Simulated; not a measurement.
# V_Li in LiTaO₃ by PBEsol and r²SCAN

A Li vacancy (V_Li) in LiTaO₃ (R3c), in a supercell of 80 atoms, run with PBEsol and with r²SCAN, both on PBEsol geometries, the first with 2 × 2 × 2 k-points, the second with 1 × 1 × 1 k-points. Chemical potentials are those of the pure elements in each functional. For Li this is the Li-rich limit, where the defect costs the most; other conditions shift all charge states alike. Each panel has its own valence edge at zero. The table lists the levels that lie inside the gap in both.

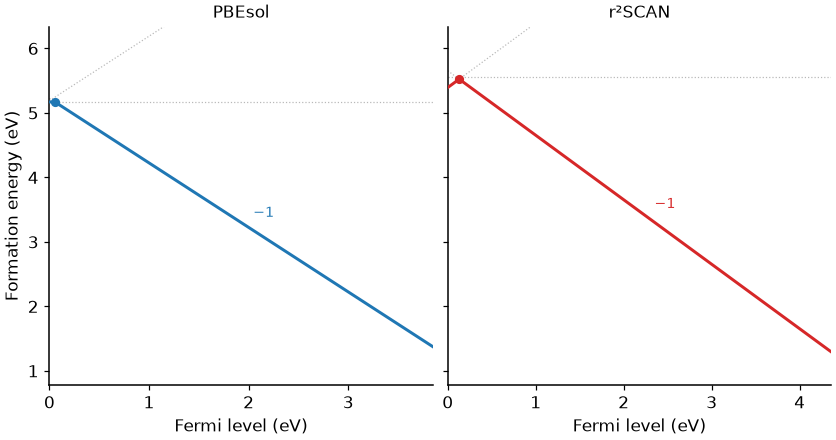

```
level above the valence edge (eV)  PBEsol  r²SCAN
                          ε(0/−1)    0.05    0.10
                              gap    3.85    4.36
```

The gap opens from 3.85 eV in PBEsol to 4.36 eV in r²SCAN. Through the gap the lowest state goes 0 → −1 in PBEsol and +1 → −1 in r²SCAN. ε(0/−1) moves up by 0.04 eV, counted from each one's valence edge. The k-points differ too, so differences of a tenth of an eV needn't come from the functional. Charge states from +1 to −1 were run. Levels within about 0.2 eV of a band edge can't be told from shallow ones in a cell of 80 atoms. Dotted lines continue the other charge states.

Values given without a source come from calculations.

Wall times in the study that this comes from, which may hold more runs than are used here, all on 4 threads of Arm Neoverse V1, shared host:

| run | level | formula | atoms | charge | k-mesh | cutoff | runs | wall time |
| --- | --- | --- | --- | --- | --- | --- | --- | --- |
| relaxation of atoms | PBEsol | Li15Ta16O48 | 79 | -1 to +1 | 1×1×1 | 420 eV | 2 | 1.7 to 2.3 min each |
| relaxation of atoms | PBEsol, spin-polarised | Li15Ta16O48 | 79 | 0 to +1 | 1×1×1 | 420 eV | 2 | 6 to 7 min each |
| relaxation of atoms | PBEsol | LiTaO3 | 80 | 0 | 1×1×1 | 420 eV | 1 | 75 s |
| SCF and bands | PBEsol | LiTaO3 | 10 | 0 | 7×7×7 | 420 eV | 2 | 23 s each |
| SCF, from a saved state | PBEsol | Li15Ta16O48 | 79 | -1 to +1 | 2×2×2 | 420 eV | 2 | 1.7 to 2.5 min each |
| SCF, from a saved state | PBEsol, spin-polarised | Li15Ta16O48 | 79 | 0 | 2×2×2 | 420 eV | 3 | 5.2 to 5.4 min each |
| SCF and fields at the nuclei, from a saved state | PBEsol, spin-polarised | Li15Ta16O48 | 79 | 0 to +1 | 2×2×2 | 420 eV | 2 | 4.7 to 5.3 min each |
| SCF | PBEsol | LiTaO3 | 80 | 0 | 2×2×2 | 420 eV | 1 | 59 s |
| place-levels (post-processing) | PBEsol | Li15Ta16O48 | 79 | 0 | – | – | 1 | 0.55 s |
| SCF | r2SCAN | Li15Ta16O48 | 79 | -1 to +1 | 1×1×1 | 500 eV | 2 | 40 to 55 s each |
| SCF | r2SCAN, spin-polarised | Li15Ta16O48 | 79 | 0 to +1 | 1×1×1 | 500 eV | 2 | 2.6 to 2.8 min each |
| SCF and bands | r2SCAN | LiTaO3 | 10 | 0 | 2×2×2 | 500 eV | 1 | 26 s |
| place-levels (post-processing) | r2SCAN | Li15Ta16O48 | 79 | 0 | – | – | 1 | 0.28 s |

Each time is that of one step. Some steps read the files of earlier runs, which need not all be listed here.
